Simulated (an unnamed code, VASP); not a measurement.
# Cross-check of LaCuSeO between VASP and the unnamed code, part 2 of 2

Aim: how closely do two programs agree when they are given the same cell, functional and k mesh?

VASP 6.6.1 and the unnamed code.

So far: The starting structure; VASP: band structure, HSE06.

## Step 3: unnamed code: band structure, HSE06

Level of this step: the unnamed code beside VASP: Kohn-Sham DFT, plane waves, HSE06 (unnamed code).

The unnamed code runs on its default PAW (the set named soft_2) files.

The same cell, functional, mesh and smearing now go to the unnamed code, which takes its cutoff from its data sets.

Contents of input.yaml:

```yaml
crystal:
  lattice:
    - [4.06712, 0.0, 0.0]
    - [0.0, 4.06712, 0.0]
    - [0.0, 0.0, 8.7975]
  atoms:
    - { symbol: La, position: [0.0, 0.5, 0.8615238385] }
    - { symbol: La, position: [0.5, 0.0, 0.1384761615] }
    - { symbol: Se, position: [0.0, 0.5, 0.3353802101] }
    - { symbol: Se, position: [0.5, 0.0, 0.6646197899] }
    - { symbol: Cu, position: [0.0, 0.0, 0.5] }
    - { symbol: Cu, position: [0.5, 0.5, 0.5] }
    - { symbol: O, position: [0.0, 0.0, 0.0] }
    - { symbol: O, position: [0.5, 0.5, 0.0] }
hamiltonian:
  xc: { exchange: pbe, correlation: pbe, exx: { coeff: 0.25, omega: 0.2 } }
  pseudopotentials: { kind: paw }
kpoints:
  mp_grid: { grid: [4, 4, 2] }
  band_path:
    path:
      - [0.0, 0.0, 0.0]
      - [0.0, 0.42857, 0.0]
      - [0.28571, 0.5, 0.0]
      - [0.28571, 0.28571, 0.0]
      - [0.0, 0.0, 0.07143]
      - [0.0, 0.0, 0.5]
      - [0.0, 0.42857, 0.5]
      - [0.35714, 0.5, 0.5]
      - [0.28571, 0.28571, 0.5]
      - [0.0, 0.5, 0.14286]
      - [0.5, 0.5, 0.0]
      - [0.5, 0.5, 0.5]
    npoints: 1
scf:
  occupations: { method: gaussian, width: 0.03 }
  n_extra_bands: 10
output:
  forces: true
  stress: true
  eigenvalues: true
```

Launch:

```bash
dft run input.yaml --threads 4 --pin off --max-ram 9216MiB --backend cpu --events-out ev --progress --plain --runs-dir out
```

Numbers of over 12 decimals in the logs are rounded to 6 here.

Output:

```text
Warning: output.stress: scf.convergence.dr2_threshold = 1e-7 eV (the SCF's general default) is looser than the 8e-10 eV advised for a printed stress (1e-10 eV for each atom of the cell: 8). What an SCF threshold leaves in a stress goes as its square root, and in the free energy as the threshold itself, and one threshold admits the most on a small cell: [figures from the program's tests cut] Set scf.convergence.dr2_threshold to 8e-10 eV or tighter. The threshold is an SCF's pass mark: one that does not reach it within its budget of iterations ends unconverged, or closes short of it on a stop that the run arms, and scf.convergence.dr2_threshold's page says what that costs each kind of run
Warning: output.stress: scf.exx.energy_threshold = 1e-6 eV is looser than the 8e-8 eV advised for a stress under a hybrid functional (1e-8 eV for each atom of the cell: 8). Every SCF of the exchange loop can meet its threshold on dr2 while the loop round them stops early: no threshold on dr2 bounds what that leaves in the stress. Set scf.exx.energy_threshold to 8e-8 eV or tighter. The threshold is the loop's pass mark: a loop that does not reach it within its budget of cycles ends unconverged, and scf.exx.energy_threshold's page has the law
scf.n_extra_bands = 10 over 52 filled bands (N_el = 104.0): the run solves 62 bands
Engine: dft, aarch64-unknown-linux-gnu
Pseudopotentials: kind: paw
Pseudopotential: La, paw, valence charge 11, recommended cutoff 420 eV (normal), La.paw
Pseudopotential: Se, paw, valence charge 16, recommended cutoff 420 eV (normal), Se.paw
Pseudopotential: Cu, paw, valence charge 19, recommended cutoff 420 eV (normal), Cu.paw
Pseudopotential: O, paw, valence charge 6, recommended cutoff 420 eV (normal), O.paw
Functional definition: unnamed
  parameter a_1 = 0.25
  parameter omega_1 = 0.2/angstrom
  exchange = pbe_x + (-a_1)*pbe_x_sr(omega_1) + a_1*exact_x_sr(omega_1)
  correlation = pbe_c
Crystal: 8 atoms, lattice volume = 145.524 Å³
Basis set: ecut = 420 eV, 2837 PW (Γ), exchange–correlation on 60×60×120 points (8 copies of the dense FFT grid, shifted against one another)
Bands: 62, of which v1, the nominal top of the filled ones, is band 52 counted from 1 (51 counted from 0)
Symmetry: 16 space group operations
Space group: P4/nmm (ITA 129), of the structure as read, at distance tolerance 5.3e-5 Å
k-points: 12 of 32
Non-local potential: La, projectors of the file, l = 0: 3, l = 1: 2, l = 2: 2, l = 3: 3
Non-local potential: Se, projectors of the file, l = 0: 2, l = 1: 2, l = 2: 3, l = 3: 1
Non-local potential: Cu, projectors of the file, l = 0: 3, l = 1: 2, l = 2: 3, l = 3: 1
Non-local potential: O, projectors of the file, l = 0: 2, l = 1: 2, l = 2: 1
PAW form: soft (Blöchl's): semilocal exchange-correlation on the pseudo side does not see the compensation charge
PAW frozen core: La, regenerated for the run's functional, and the local potential with it (the file was generated under x = pbe(κ = 0.804, μ = 0.219515), c = pbe(β = 0.066725))
PAW frozen core: Se, regenerated for the run's functional, and the local potential with it (the file was generated under x = pbe(κ = 0.804, μ = 0.219515), c = pbe(β = 0.066725))
PAW frozen core: Cu, regenerated for the run's functional, and the local potential with it (the file was generated under x = pbe(κ = 0.804, μ = 0.219515), c = pbe(β = 0.066725))
PAW frozen core: O, regenerated for the run's functional, and the local potential with it (the file was generated under x = pbe(κ = 0.804, μ = 0.219515), c = pbe(β = 0.066725))
PAW one-centre angular grid: La, 590 points (default); XC on 64 Gauss nodes
PAW one-centre angular grid: Se, 590 points (default); XC on 64 Gauss nodes
PAW one-centre angular grid: Cu, 590 points (default); XC on 64 Gauss nodes
PAW one-centre angular grid: O, 110 points (default); XC on 96 Gauss nodes
Initial density: superposition of atomic densities (neutral atoms: chi_scale 0, normalization atom), corrected by the library's trained network
Initial wavefunctions: pseudopotential atomic-orbital guess
Functional: x = pbe(κ = 0.804, μ = 0.219515), c = pbe(β = 0.066725), warm-up for x = pbe(κ = 0.804, μ = 0.219515) + 0.25 (exact − pbe) at short range (hse, ω = 0.2 Å⁻¹), c = pbe(β = 0.066725)
SCF iter   1: F=—  HF=-37834.601282 eV  |F-HF|=—  |Δ(HF+E_count)|=         —  Δρ=1.87e-3  dr2=2.53e-3  ethr=1.77e-3  ⟨swp⟩=6.6  Hψ=3228  notcnv=0
preconditioner: auto → none  [insulator: Δε(μ)=1.473 eV  Ē_g=9.597 eV  σ=0.030 eV  W_gap=1.00  n_scr=38 (ndim 8)  ℏωp=24.6 eV  f_vac=0.001  D(μ)=0.00/eV (n_scr^D=0)]
SCF iter   2: F=—  HF=-37834.608106 eV  |F-HF|=—  |Δ(HF+E_count)|=   6.82e-3  Δρ=1.03e-3  dr2=7.03e-4  ethr=2.43e-6  ⟨swp⟩=13.8  Hψ=3467  notcnv=5  defer=2
SCF iter   3: F=—  HF=-37834.608593 eV  |F-HF|=—  |Δ(HF+E_count)|=   4.87e-4  Δρ=5.36e-4  dr2=2.28e-4  ethr=6.76e-7  ⟨swp⟩=5.3  Hψ=2068  notcnv=0
SCF iter   4: F=-37834.608678 eV  HF=-37834.608684 eV  |F-HF|=6.06e-6  |Δ(HF+E_count)|=   9.07e-5  Δρ=1.85e-4  dr2=2.85e-5  ethr=2.20e-7  ⟨swp⟩=5.0  Hψ=1819  notcnv=0
SCF 1 stopped early in 4 iterations: F = -37834.608678 eV  dr2 = 2.85e-5
  greatest PAW one-centre occupation: 1.000 electrons in one spin orbital (limit 2), on the Cu atom at site 5 (counted from 0), in its partial waves of l = 0
[...]
Residual-converged pass: ⟨swp⟩=4.0  Hψ=2522  notcnv=0  max |occ|·‖R‖ = 6.0e-6 eV (tolerance 6.7e-6 eV)  dr2=8.98e-6  dr2_onsite=7.94e-7  max |Δocc| = 0.0e0
  greatest PAW one-centre occupation: 1.000 electrons in one spin orbital (limit 2), on the Cu atom at site 5 (counted from 0), in its partial waves of l = 1
hybrid outer 1: dexx = +7.813e-2 eV, tail = 4.61e-4 eV
Exchange kernel: α = 0.2500, screened, ω = 0.2000 Å⁻¹, Wigner–Seitz truncation, v(0) = 1117.8736 eV·Å³, q-mesh 4×4×2, nearest image of the exchange supercell L = 16.27 Å, pair-density grid 20×20×45, without the augmentation charges, whose exchange is taken in its separable form by FFT convolution over the k-point mesh (sized by the pseudopotential files, 30×30×60 at the most), smooth part of the exact exchange by density-matrix convolution
Frozen-core exchange: fock
SCF iter   1: F=—  HF=-37845.255028 eV  |F-HF|=—  |Δ(HF+E_count)|=         —  Δρ=8.67e-5  dr2=1.63e-5  ethr=2.22e-6  ⟨swp⟩=10.4  Hψ=2189  notcnv=0
preconditioner: auto → none  [insulator: Δε(μ)=2.709 eV  Ē_g=12.266 eV  σ=0.030 eV  W_gap=1.00  n_scr=38 (ndim 8)  ℏωp=24.6 eV  f_vac=0.003  D(μ)=0.00/eV (n_scr^D=0)]
iter 2 solved again at ethr=1.11e-9 eV; its pass at ethr=1.21e-8 eV (dr2=1.15e-6 eV) is discarded
SCF iter   2: F=—  HF=-37845.255031 eV  |F-HF|=—  |Δ(HF+E_count)|=   3.80e-6  Δρ=2.92e-5  dr2=1.67e-6  ethr=1.11e-9  ⟨swp⟩=4.5  Hψ=3939  notcnv=0  defer=21
SCF iter   3: F=—  HF=-37845.255036 eV  |F-HF|=—  |Δ(HF+E_count)|=   4.32e-6  Δρ=1.80e-5  dr2=4.67e-7  ethr=1.11e-9  ⟨swp⟩=6.9  Hψ=2507  notcnv=0  defer=18
SCF iter   4: F=—  HF=-37845.255036 eV  |F-HF|=—  |Δ(HF+E_count)|=   1.20e-7  Δρ=5.76e-6  dr2=3.42e-8  ethr=4.22e-10  ⟨swp⟩=4.3  Hψ=1742  notcnv=0  defer=1
SCF iter   5: F=—  HF=-37845.255036 eV  |F-HF|=—  |Δ(HF+E_count)|=   9.79e-8  Δρ=2.86e-6  dr2=2.85e-8  ethr=2.46e-11  ⟨swp⟩=7.4  Hψ=2659  notcnv=0  defer=33
SCF iter   6: F=-37845.255036 eV  HF=-37845.255036 eV  |F-HF|=1.50e-9  |Δ(HF+E_count)|=   6.30e-9  Δρ=1.18e-6  dr2=1.63e-9  ethr=2.46e-11  ⟨swp⟩=4.4  Hψ=1642  notcnv=0  defer=6
SCF 3 converged in 6 iterations: F = -37845.255036 eV  dr2 = 1.63e-9
  Residual-converged pass: ⟨swp⟩=4.0  Hψ=2048  notcnv=0  max |occ|·‖R‖ = 8.9e-7 eV (tolerance 8.9e-7 eV)  dr2=1.67e-9  dr2_onsite=4.06e-10  max |Δocc| = 0.0e0
hybrid outer 2: dexx = +5.270e-6 eV, tail = 1.91e-7 eV, Δε = 7.01e-3 eV (about 2.25e-4 eV left of the loop's levels), ΔF = 6.48e-3 eV/Å (tail 1.26e-3)
Exchange kernel: α = 0.2500, screened, ω = 0.2000 Å⁻¹, Wigner–Seitz truncation, v(0) = 1117.8736 eV·Å³, q-mesh 4×4×2, nearest image of the exchange supercell L = 16.27 Å, pair-density grid 20×20×45, without the augmentation charges, whose exchange is taken in its separable form by FFT convolution over the k-point mesh (sized by the pseudopotential files, 30×30×60 at the most), smooth part of the exact exchange by density-matrix convolution
Frozen-core exchange: fock
SCF iter   1: F=—  HF=-37845.255036 eV  |F-HF|=—  |Δ(HF+E_count)|=         —  Δρ=2.86e-6  dr2=8.32e-9  ethr=9.19e-10  ⟨swp⟩=13.8  Hψ=2448  notcnv=0
preconditioner: auto → none  [insulator: Δε(μ)=2.710 eV  Ē_g=12.254 eV  σ=0.030 eV  W_gap=1.00  n_scr=38 (ndim 8)  ℏωp=24.6 eV  f_vac=0.003  D(μ)=0.00/eV (n_scr^D=0)]
SCF iter   2: F=-37845.255036 eV  HF=-37845.255036 eV  |F-HF|=2.98e-10  |Δ(HF+E_count)|=  8.44e-10  Δρ=6.22e-7  dr2=8.24e-10  ethr=7.40e-12  ⟨swp⟩=4.2  Hψ=1930  notcnv=0
SCF 4 converged in 2 iterations: F = -37845.255036 eV  dr2 = 8.24e-10
  Residual-converged pass: ⟨swp⟩=2.9  Hψ=1777  notcnv=0  max |occ|·‖R‖ = 1.6e-6 eV (tolerance 1.6e-6 eV)  dr2=8.36e-10  dr2_onsite=6.85e-11  max |Δocc| = 0.0e0
hybrid outer 3: dexx = +3.870e-9 eV, tail = 1.87e-9 eV, Δε = 2.11e-4 eV (about 3.51e-5 eV left of the loop's levels), ΔF = 1.28e-4 eV/Å (tail 1.66e-4)
NSCF: frozen V_eff on 12 k-points
hybrid SCF converged: 3 outer / 16 inner (+4 warm-up), last move |dexx| = 3.87e-9 eV, tail = 1.87e-9 eV
Stability not checked: this state was not tested for a lower state beside it, because the functional holds exact exchange (a hybrid, or Hartree-Fock), whose exchange loop this test does not read (fock_operator; see scf.lower_state_search)
Free energy (F): -37845.255036 eV
Frozen-core exchange: fock
Harris-Foulkes:  -37845.255036 eV  (|F-HF|=2.98e-10)
Internal energy: -37845.255036 eV  (E = F + TS)
E sigma→0 (E₀):  -37845.255036 eV
Fermi energy:    12.718745 eV
--- Per-component energies (eV) ---
  E_band       = -1810.423088
  E_kinetic    = 1580.161882
  E_local      = -19568.590308  (includes V_loc(G=0)·N_el)
  E_nonlocal   = -88.111779
  E_hartree    = 9104.273389
  E_xc         = -655.043871
  E_vxc        = -728.366507  (∫ρ·V_xc dr)
  E_exx        = -440.593798  (= α·E_x^exact, valence–valence)
  E_paw        = -18059.418264  (= ΣΔE_a)
  E_vpaw       = -332.882702  (= ΣTr[D̂ρ^β])
  E_aug_tail   = 0.004164  (compensation charges beyond the density's cutoff)
  E_ewald      = -9714.950114
  E_core_change = -2.986335  (= ΣΔE_core)
  E_smearing   = -0.000000  (= −TS)
  E_closure    = -0.000002  (closes the sum)
  Σ components = -37845.255036   (vs F -37845.255036, Δ=0.00e0)
--- Forces (eV/Å), atoms counted from 1 ---
  atom   1  La     0.00000000     0.00000000    -0.06494800
  atom   2  La     0.00000000     0.00000000     0.06494800
  atom   3  Se     0.00000000     0.00000000    -0.41235820
  atom   4  Se     0.00000000     0.00000000     0.41235820
  atom   5  Cu    -0.00000000     0.00000000    -0.00000000
  atom   6  Cu    -0.00000000     0.00000000     0.00000000
  atom   7  O      0.00000000     0.00000000     0.00000000
  atom   8  O      0.00000000     0.00000000     0.00000000
  max |Σ_I F_I| component: 2.17e-19 eV/Å
--- Stress (GPa, compression-positive) ---
        0.381638       0.000000       0.000000
        0.000000       0.381638       0.000000
        0.000000       0.000000       0.793378
  P = ⅓ Tr σ = 0.5189 GPa (5.189 kbar)
--- Band table (eV; the first three rows and the last of 12) ---
  k-point 0: bands = [... 48 lower, 9.3442, 10.9723, 11.3639, 11.3639, 14.0734, 14.0923, 14.2612, 15.1222, ... 6 higher]
  k-point 1: bands = [... 48 lower, 9.4309, 10.4283, 11.2598, 11.2598, 14.2168, 14.3944, 14.6108, 14.7732, ... 6 higher]
  k-point 2: bands = [... 48 lower, 9.9033, 10.4005, 10.6631, 11.1314, 14.6209, 14.6506, 15.7246, 15.7610, ... 6 higher]
  k-point 11: bands = [... 48 lower, 8.8151, 8.8151, 9.4883, 9.4883, 15.0527, 15.0527, 15.7504, 15.7504, ... 6 higher]
```

Wall time 5.2 min (4 threads of Arm Neoverse N1, shared host); peak memory 2.7 GiB; 19 min of CPU time.

In the SCF lines HF is the Harris–Foulkes energy and dr2 the Hartree energy of the density residual, in eV; the loop may stop once dr2 is under the threshold and the program's other checks hold. Hψ counts applications of the Hamiltonian.

## Step 4: Differences

Known differences besides the PAW data sets themselves: exact exchange at q = 0 is treated differently, which shows on coarse meshes; VASP keeps PBE cores, the unnamed code makes them for the functional; the data sets hold 104 valence electrons in the unnamed code (default PAW (the set named soft_2) files) and 68 in VASP; the cutoff is 420 eV in the unnamed code and 460 eV in VASP; VASP takes a coarser grid for exact exchange (PRECFOCK = Fast). Total energies have different zeros and are not compared.

Compared:

| quantity | unnamed code | VASP | difference |
| --- | --- | --- | --- |
| gap over the path points (eV) | 2.709 | 2.706 | +0.003 |

Forces (eV/Å; atoms numbered as in POSCAR):

| atom | unnamed code x, y, z | VASP x, y, z |
| --- | --- | --- |
| La1 | 0.000, 0.000, -0.065 | 0.000, 0.000, -0.057 |
| La2 | 0.000, 0.000, 0.065 | 0.000, 0.000, 0.057 |
| Se3 | 0.000, 0.000, -0.412 | 0.000, 0.000, -0.428 |
| Se4 | 0.000, 0.000, 0.412 | 0.000, 0.000, 0.428 |
| Cu5 | 0.000, 0.000, 0.000 | 0.000, 0.000, 0.000 |
| Cu6 | 0.000, 0.000, 0.000 | 0.000, 0.000, 0.000 |
| O7 | 0.000, 0.000, 0.000 | 0.000, 0.000, 0.000 |
| O8 | 0.000, 0.000, 0.000 | 0.000, 0.000, 0.000 |

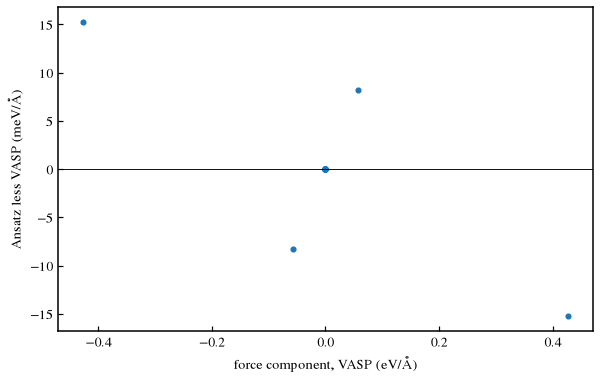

Difference of the force components against their size.

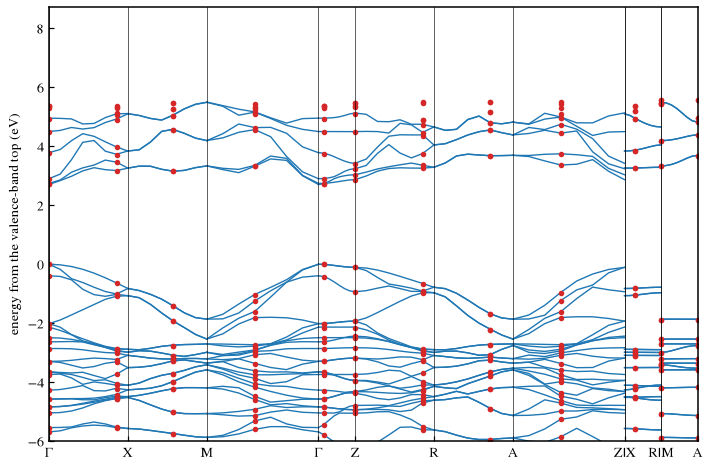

Bands from VASP (lines) and levels from the unnamed code (dots). Dots without a line are higher empty bands that the VASP plot leaves out.

Levels at points of the path, from each program's valence-band top (eV; 4 filled, then empty):

| k (reciprocal lattice) | unnamed code | VASP |
| --- | --- | --- |
| 0.000 0.000 0.000 | -2.02 -0.39 0.00 0.00 2.71 2.73 2.90 | -2.01 -0.39 0.00 0.00 2.71 2.74 2.90 |
| 0.000 0.429 0.000 | -1.09 -1.02 -1.01 -0.64 3.18 3.46 3.71 | -1.08 -1.02 -1.01 -0.64 3.18 3.46 3.73 |
| 0.286 0.500 0.000 | -1.93 -1.93 -1.41 -1.41 3.15 3.15 4.57 | -1.92 -1.92 -1.41 -1.41 3.16 3.16 4.58 |
| 0.286 0.286 0.000 | -1.82 -1.61 -1.25 -1.03 3.32 3.35 4.55 | -1.81 -1.60 -1.25 -1.02 3.33 3.35 4.57 |
| 0.000 0.000 0.071 | -2.02 -0.42 -0.01 -0.01 2.73 2.74 2.90 | -2.01 -0.42 -0.01 -0.01 2.73 2.75 2.91 |
| 0.000 0.000 0.500 | -1.93 -0.94 -0.10 -0.10 2.85 3.03 3.25 | -1.93 -0.93 -0.10 -0.10 2.87 3.04 3.24 |
| 0.000 0.429 0.500 | -0.97 -0.92 -0.91 -0.66 3.26 3.36 3.74 | -0.96 -0.92 -0.91 -0.65 3.26 3.36 3.76 |
| 0.357 0.500 0.500 | -2.21 -2.21 -1.69 -1.69 3.68 3.68 4.55 | -2.20 -2.20 -1.68 -1.68 3.68 3.68 4.56 |
| 0.286 0.286 0.500 | -1.81 -1.61 -1.24 -0.96 3.36 3.74 4.44 | -1.80 -1.61 -1.23 -0.95 3.37 3.75 4.45 |
| 0.000 0.500 0.143 | -1.05 -1.05 -0.82 -0.82 3.26 3.26 3.85 | -1.05 -1.05 -0.81 -0.81 3.27 3.27 3.87 |

The forces differ by 5.0 meV/Å r.m.s., which is 4.0 % of the r.m.s. force of 0.12 eV/Å (both taken over all components). Among the levels compared (up to four filled and three empty ones at each point), filled levels agree within 13 meV and empty ones within 20 meV.

## Step 5: What came out

```json
{
 "difference in gap over the path points (band structure, HSE06)": "0.0033 eV"
}
```

The difference in gap over the path points is 0.0033 eV (band structure, HSE06), within the 0.08 eV picked in this series as the mark of a large difference. Differences of this kind measure data sets and numerical settings, not the functional's error against experiment.

[Lines on the potential files, build, host, timing and source positions are cut from VASP's logs without a mark.]

[Logs are printed without paths, hosts, clocks, repeated set-up lines and the standing remarks that a program may print on its own settings, such as how far it seeks lower states.]

[Hosts, paths, dates, database ids (printed as entryN), source tags and the programs' standing remarks are cut or masked in the printed files.]
